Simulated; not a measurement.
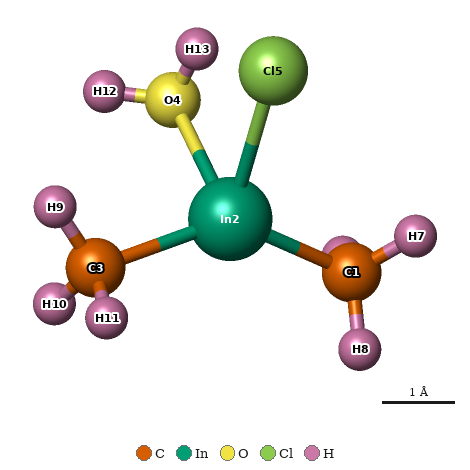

Figure 1. The starting structure (ball-and-stick view, seen at a tilt; atoms are numbered from 1 in the order of the input). Sticks mark near contacts.

## Molecular dynamics, with input and output: C$_{2}$H$_{8}$ClInO (part 1 of 3)

The run: molecular dynamics of C$_{2}$H$_{8}$ClInO, SMILES [CH3][In-]([CH3])([OH2+])[Cl]. Method and program: RKS r2SCAN-d3bjatm/def2-SVP.

The geometry comes from this level: PBE0-D4/def2-TZVP. Figures and captions count atoms from 1; the log counts them from 0 in places.

## Log
```
Functional definition: r2SCAN
  name "r2SCAN"
  cite "Furness, Kaplan, Ning, Perdew & Sun, J. Phys. Chem. Lett. 11, 8208 (2020) doi:10.1021/acs.jpclett.0c02405"
  cite "Furness, Kaplan, Ning, Perdew & Sun, J. Phys. Chem. Lett. 11, 9248 (2020) doi:10.1021/acs.jpclett.0c03077"
  parent r2scan
  parameter k0 = 0.174
  parameter k1 = 0.065
  parameter a1 = 4.9479
  exchange = r2scan_x(k0 = k0, k1 = k1, a1 = a1)
  correlation = r2scan_c
1434 factors; their error is unknown
mean field evaluation 1: about -21925.8390 eV, gradient 8.3e1 eV
mean field evaluation 2: about -21909.1856 eV, gradient 1.1e2 eV
mean field evaluation 4: about -21941.4987 eV, gradient 6.7e0 eV
mean field evaluation 8: about -21941.5951 eV, gradient 1.4e-1 eV
mean field evaluation 16: about -21941.5517 eV, gradient 1.0e-4 eV
mean field -21941.55166343 eV, -806.3371511131 hartree, gradient 4.4e-5 eV, S^2 0.000000; 0 other end points of the search recorded, 0 dependent functions left out
the calculation of the forces begins
reference -21941.55167901 eV, -806.3371516858 hartree; 33, 33 occupied and 93, 93 virtual orbitals, 1434 factors
md step     0: t =     0.00 fs  T =   700.0 K  F+E_penalty+E_count = -21941.63253482 eV  E_kin = 0.995302 eV  conserved = -21940.63723283 eV  (29 SCF iters)
these checks for a lower state are left out or cut short: starts, cluster_reference, orbital_swaps, neighbouring_geometries, increment
1434 factors; their error is unknown
mean field -21941.46327224 eV, -806.3339027968 hartree, gradient 1.9e-5 eV, S^2 0.000000; 0 other end points of the search recorded, 0 dependent functions left out
the calculation of the forces begins
reference -21941.46328786 eV, -806.3339033709 hartree; 33, 33 occupied and 93, 93 virtual orbitals, 1434 factors
md step     1: t =     1.00 fs  T =   646.1 K  F+E_penalty+E_count = -21941.54424004 eV  E_kin = 0.918640 eV  conserved = -21940.62560202 eV  (29 SCF iters, 3 dispersion substeps)
[... from here on the SCF iterations and repeated set-up lines of each step are left out, up to the last step ...]
md step     2: t =     2.00 fs  T =   511.6 K  F+E_penalty+E_count = -21941.33944185 eV  E_kin = 0.727485 eV  conserved = -21940.61197415 eV  (31 SCF iters, 3 dispersion substeps)
md step     3: t =     3.00 fs  T =   431.5 K  F+E_penalty+E_count = -21941.22205106 eV  E_kin = 0.613593 eV  conserved = -21940.60852312 eV  (31 SCF iters, 3 dispersion substeps)
md step     4: t =     4.00 fs  T =   445.9 K  F+E_penalty+E_count = -21941.24931831 eV  E_kin = 0.633987 eV  conserved = -21940.61548735 eV  (31 SCF iters, 3 dispersion substeps)
md step     5: t =     5.00 fs  T =   483.7 K  F+E_penalty+E_count = -21941.31510036 eV  E_kin = 0.687684 eV  conserved = -21940.62771620 eV  (31 SCF iters, 3 dispersion substeps)
md step     6: t =     6.00 fs  T =   436.8 K  F+E_penalty+E_count = -21941.24937915 eV  E_kin = 0.621090 eV  conserved = -21940.62877299 eV  (30 SCF iters, 3 dispersion substeps)
md step     7: t =     7.00 fs  T =   325.6 K  F+E_penalty+E_count = -21941.07104895 eV  E_kin = 0.462960 eV  conserved = -21940.60876626 eV  (30 SCF iters, 3 dispersion substeps)
md step     8: t =     8.00 fs  T =   312.3 K  F+E_penalty+E_count = -21941.05365438 eV  E_kin = 0.444102 eV  conserved = -21940.61044007 eV  (31 SCF iters, 3 dispersion substeps)
md step     9: t =     9.00 fs  T =   391.9 K  F+E_penalty+E_count = -21941.18259040 eV  E_kin = 0.557295 eV  conserved = -21940.62647062 eV  (30 SCF iters, 3 dispersion substeps)
md step    10: t =    10.00 fs  T =   424.6 K  F+E_penalty+E_count = -21941.22732714 eV  E_kin = 0.603669 eV  conserved = -21940.62521778 eV  (31 SCF iters, 3 dispersion substeps)
md step    11: t =    11.00 fs  T =   394.2 K  F+E_penalty+E_count = -21941.17571830 eV  E_kin = 0.560442 eV  conserved = -21940.61726803 eV  (30 SCF iters, 3 dispersion substeps)
md step    12: t =    12.00 fs  T =   371.0 K  F+E_penalty+E_count = -21941.13772428 eV  E_kin = 0.527543 eV  conserved = -21940.61262551 eV  (31 SCF iters, 3 dispersion substeps)
md step    13: t =    13.00 fs  T =   400.2 K  F+E_penalty+E_count = -21941.18134713 eV  E_kin = 0.568993 eV  conserved = -21940.61530504 eV  (30 SCF iters, 3 dispersion substeps)
md step    14: t =    14.00 fs  T =   457.1 K  F+E_penalty+E_count = -21941.26816595 eV  E_kin = 0.649861 eV  conserved = -21940.62187247 eV  (30 SCF iters, 3 dispersion substeps)
md step    15: t =    15.00 fs  T =   479.2 K  F+E_penalty+E_count = -21941.30339865 eV  E_kin = 0.681292 eV  conserved = -21940.62639567 eV  (31 SCF iters, 3 dispersion substeps)
md step    16: t =    16.00 fs  T =   437.1 K  F+E_penalty+E_count = -21941.23665537 eV  E_kin = 0.621488 eV  conserved = -21940.62020397 eV  (30 SCF iters, 3 dispersion substeps)
md step    17: t =    17.00 fs  T =   403.1 K  F+E_penalty+E_count = -21941.17850386 eV  E_kin = 0.573183 eV  conserved = -21940.61108985 eV  (30 SCF iters, 3 dispersion substeps)
md step    18: t =    18.00 fs  T =   435.1 K  F+E_penalty+E_count = -21941.23638797 eV  E_kin = 0.618637 eV  conserved = -21940.62430183 eV  (31 SCF iters, 3 dispersion substeps)
md step    19: t =    19.00 fs  T =   445.1 K  F+E_penalty+E_count = -21941.24935711 eV  E_kin = 0.632837 eV  conserved = -21940.62394006 eV  (30 SCF iters, 3 dispersion substeps)
md step    20: t =    20.00 fs  T =   409.4 K  F+E_penalty+E_count = -21941.19052027 eV  E_kin = 0.582123 eV  conserved = -21940.61670839 eV  (30 SCF iters, 3 dispersion substeps)
md step    21: t =    21.00 fs  T =   382.5 K  F+E_penalty+E_count = -21941.15025818 eV  E_kin = 0.543928 eV  conserved = -21940.61551505 eV  (31 SCF iters, 3 dispersion substeps)
md step    22: t =    22.00 fs  T =   385.8 K  F+E_penalty+E_count = -21941.15381560 eV  E_kin = 0.548513 eV  conserved = -21940.61538607 eV  (31 SCF iters, 3 dispersion substeps)
md step    23: t =    23.00 fs  T =   420.4 K  F+E_penalty+E_count = -21941.20274480 eV  E_kin = 0.597786 eV  conserved = -21940.61603792 eV  (30 SCF iters, 3 dispersion substeps)
md step    24: t =    24.00 fs  T =   471.3 K  F+E_penalty+E_count = -21941.28030492 eV  E_kin = 0.670170 eV  conserved = -21940.62236881 eV  (30 SCF iters, 3 dispersion substeps)
md step    25: t =    25.00 fs  T =   481.1 K  F+E_penalty+E_count = -21941.29798396 eV  E_kin = 0.683992 eV  conserved = -21940.62750731 eV  (31 SCF iters, 3 dispersion substeps)
md step    26: t =    26.00 fs  T =   438.4 K  F+E_penalty+E_count = -21941.22062447 eV  E_kin = 0.623371 eV  conserved = -21940.61204965 eV  (30 SCF iters, 3 dispersion substeps)
md step    27: t =    27.00 fs  T =   458.7 K  F+E_penalty+E_count = -21941.25105501 eV  E_kin = 0.652278 eV  conserved = -21940.61487328 eV  (31 SCF iters, 3 dispersion substeps)
md step    28: t =    28.00 fs  T =   521.0 K  F+E_penalty+E_count = -21941.35307378 eV  E_kin = 0.740826 eV  conserved = -21940.62981396 eV  (30 SCF iters, 3 dispersion substeps)
md step    29: t =    29.00 fs  T =   501.9 K  F+E_penalty+E_count = -21941.31755658 eV  E_kin = 0.713653 eV  conserved = -21940.62304694 eV  (31 SCF iters, 3 dispersion substeps)
these checks for a lower state are left out or cut short: starts, cluster_reference, orbital_swaps, neighbouring_geometries, increment
1434 factors; their error is unknown
mean field -21941.12599374 eV, -806.3215080405 hartree, gradient 2.0e-5 eV, S^2 0.000000; 0 other end points of the search recorded, 0 dependent functions left out
the calculation of the forces begins
reference -21941.12600891 eV, -806.3215085981 hartree; 33, 33 occupied and 93, 93 virtual orbitals, 1434 factors
1434 factors; their error is unknown
mean field evaluation 256: about -21941.1632 eV, gradient 3.7e-1 eV
mean field -21941.12599374 eV, -806.3215080405 hartree, gradient 2.0e-5 eV, S^2 0.000000; 1 other end points of the search recorded, 0 dependent functions left out
the calculation of the forces begins
reference -21941.12600891 eV, -806.3215085981 hartree; 33, 33 occupied and 93, 93 virtual orbitals, 1434 factors
md step    30: t =    30.00 fs  T =   430.1 K  F+E_penalty+E_count = -21941.20592587 eV  E_kin = 0.611536 eV  conserved = -21940.61501298 eV  (31 SCF iters, 3 dispersion substeps)
```

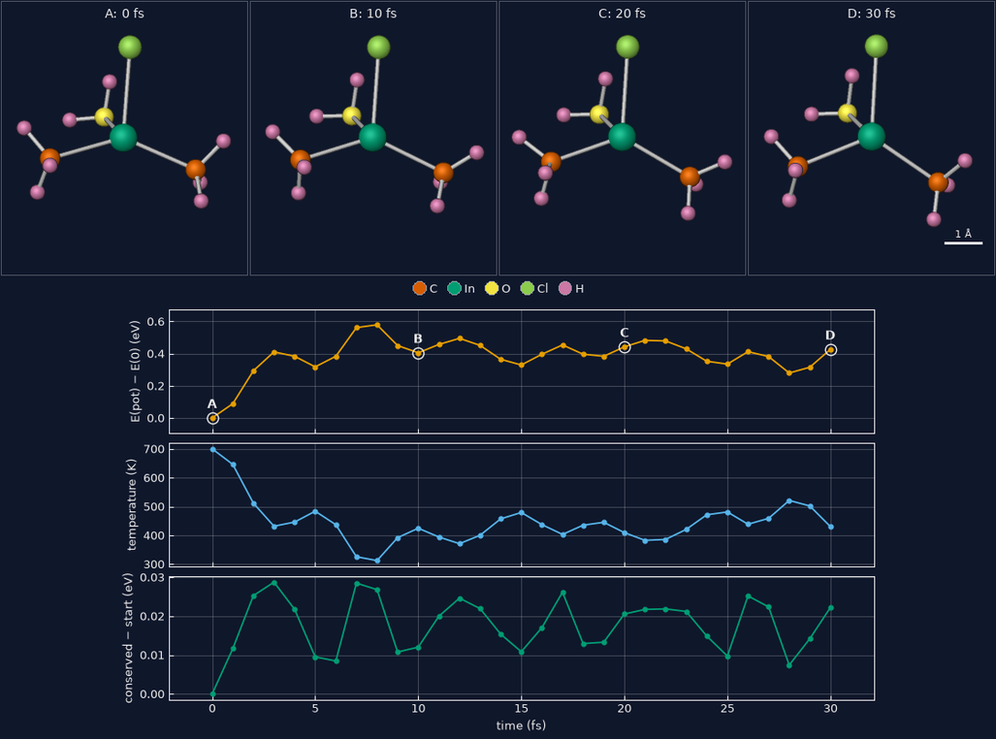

Figure 2. Frames of the molecular dynamics (ball-and-stick, seen at a tilt) above the curves, on which the letters mark them. The trajectory kept here has 31 frames over 30 fs. The temperature starts at 700 K, ranges from 312 to 700 K and averages 444 K over the second half. The potential energy ends 0.427 eV above its first value. The conserved quantity stays within 0.029 eV. After an unweighted best fit of the last frame on the first, the root-mean-square displacement is 0.25 Å, and H7 has moved furthest (0.40 Å).

```
Total energy: -21941.20594104 eV, -806.3244460498 hartree
Atom 0 at    -2.155064     0.228102    -0.719423 Å, force     1.251798    -1.026747    -0.642306 eV/Å
Atom 1 at     0.001033     0.015121    -0.495200 Å, force    -0.380370    -0.556817     1.089186 eV/Å
Atom 2 at     0.981103    -1.841963     0.103348 Å, force     0.560808     1.155956     1.183319 eV/Å
Atom 3 at     0.578677     1.202617     1.661798 Å, force     1.977875     1.134968    -1.235633 eV/Å
Atom 4 at     1.506850     1.824261    -1.106603 Å, force     0.078517     0.105033    -0.257981 eV/Å
Atom 5 at    -2.530293     0.788954     0.089162 Å, force    -0.629606     0.990164     1.318322 eV/Å
Atom 6 at    -2.224450     0.781886    -1.630098 Å, force    -0.574620     0.598923    -0.968488 eV/Å
Atom 7 at    -2.673131    -0.735309    -0.794403 Å, force     0.124696    -0.083151    -0.048086 eV/Å
Atom 8 at     1.995262    -1.531497     0.446558 Å, force    -0.280979    -0.256114    -0.151091 eV/Å
Atom 9 at     0.463791    -2.308911     0.985435 Å, force     0.153538     0.097944    -0.935049 eV/Å
Atom 10 at     1.104778    -2.452111    -0.775211 Å, force    -0.079005    -0.850919    -0.361272 eV/Å
Atom 11 at     1.239078     0.744002     2.227933 Å, force    -0.539520     0.198300    -0.379713 eV/Å
Atom 12 at     1.199070     1.816336     1.059479 Å, force    -1.663132    -1.507540     1.388793 eV/Å
Dipole moment:    -0.018139    -0.322690     0.347500 e Å
```

## Trajectory as extended XYZ (Å, eV, eV/Å), 31 frames, from step=0 to step=30
```
13
Properties=species:S:1:pos:R:3:forces:R:3 step=0 time_fs=0.0 energy=-21941.63254 temperature=700.0
C    -2.0326    0.5211   -0.8031    0.1053  -0.0562   0.0188
In    0.0000   -0.0168   -0.4338   -0.0316  -0.0060   0.1031
C     1.1815   -1.7590   -0.0464   -0.0823   0.1155  -0.0018
O     0.4162    1.1750    1.6250   -0.4956  -0.1094  -0.0677
Cl    1.4623    1.7798   -1.1886    0.1283   0.1573  -0.0462
H    -2.4942    0.8252    0.1377   -0.1246   0.0934   0.2828
H    -2.0561    1.3612   -1.4968   -0.0083   0.2519  -0.2113
H    -2.5991   -0.3113   -1.2209   -0.1754  -0.2397  -0.1280
H     2.2001   -1.4546    0.1953    0.3179   0.0816   0.0690
H     0.7674   -2.3408    0.7785   -0.1189  -0.1804   0.2488
H     1.2128   -2.3952   -0.9321    0.0098  -0.1822  -0.2682
H     1.0090    0.7478    2.2511    0.2371  -0.0890   0.1450
H     0.9531    1.8329    1.1490    0.2383   0.1632  -0.1442
13
Properties=species:S:1:pos:R:3:forces:R:3 step=1 time_fs=1.0 energy=-21941.54424 temperature=646.1
C    -2.0347    0.5127   -0.8049   -0.1226   0.7656   0.4060
In    0.0000   -0.0165   -0.4357    0.0183   0.1084   0.1267
C     1.1756   -1.7588   -0.0415   -0.0727   0.1981  -0.9188
O     0.4191    1.1742    1.6274    1.4790   0.7157  -0.1769
Cl    1.4629    1.7801   -1.1854    0.1728   0.2229  -0.0431
H    -2.4746    0.8158    0.1819    0.1719  -0.1371  -0.6675
H    -2.0808    1.3658   -1.5227   -0.0247  -0.4336   0.3858
H    -2.5719   -0.3503   -1.1966   -0.2952  -0.1770  -0.1380
H     2.1870   -1.4549    0.2108    0.4626   0.0884   0.0579
H     0.7322   -2.2881    0.7853   -0.2744  -0.6141   0.5136
H     1.1939   -2.3806   -0.9609    0.0191   0.0478   0.4137
H     1.0383    0.7486    2.2731   -0.6002   0.4699  -0.7352
H     0.9933    1.8626    1.1277   -0.9337  -1.2551   0.7759
13
Properties=species:S:1:pos:R:3:forces:R:3 step=2 time_fs=2.0 energy=-21941.33944 temperature=511.6
C    -2.0368    0.5050   -0.8064   -0.3172   1.1314   0.6336
In    0.0000   -0.0161   -0.4377    0.0637   0.2278   0.1246
C     1.1697   -1.7585   -0.0372   -0.0577   0.1983  -1.3817
O     0.4229    1.1739    1.6297    2.5387   1.0889  -0.1523
Cl    1.4636    1.7806   -1.1823    0.2110   0.2777  -0.0405
H    -2.4534    0.8051    0.2198    0.3094  -0.2732  -1.3492
H    -2.1057    1.3663   -1.5450   -0.0147  -0.9135   0.8174
H    -2.5475   -0.3910   -1.1736   -0.3096   0.0406  -0.0889
H     2.1784   -1.4543    0.2270    0.4459   0.0461   0.0168
H     0.6944   -2.2413    0.7971   -0.2851  -0.8180   0.5009
H     1.1751   -2.3656   -0.9856    0.0382   0.1774   0.9548
H     1.0618    0.7539    2.2880   -1.0873   0.7247  -1.2043
H     1.0245    1.8803    1.1140   -1.5352  -1.9083   1.1689
13
Properties=species:S:1:pos:R:3:forces:R:3 step=3 time_fs=3.0 energy=-21941.22205 temperature=431.5
C    -2.0392    0.4981   -0.8074   -0.4241   1.0146   0.7203
In    0.0000   -0.0157   -0.4396    0.1011   0.3470   0.0810
C     1.1636   -1.7580   -0.0341   -0.1001   0.1678  -1.2333
O     0.4282    1.1743    1.6318    2.7595   1.2293  -0.2045
Cl    1.4644    1.7811   -1.1792    0.2373   0.3104  -0.0482
H    -2.4293    0.7918    0.2447    0.2920  -0.3019  -1.6763
H    -2.1308    1.3580   -1.5594    0.0048  -1.1183   1.0167
H    -2.5261   -0.4313   -1.1515   -0.2578   0.3587  -0.0150
H     2.1740   -1.4534    0.2433    0.2768  -0.0399  -0.0526
H     0.6538   -2.2022    0.8136   -0.0916  -0.8021   0.1690
H     1.1566   -2.3489   -1.0013    0.0630   0.1634   1.2379
H     1.0749    0.7661    2.2914   -1.1538   0.6651  -1.1998
H     1.0411    1.8797    1.1114   -1.7071  -1.9941   1.2048
```

Timing: the run behind this (13 atoms in its input) took 91 s (wall time) on 4 threads of Arm Neoverse V2. The command was `dft run in.yaml --threads 4 --pin off --events-out ev --progress --plain --max-ram 11315MiB`. The host was shared with other jobs. The program was a development build.
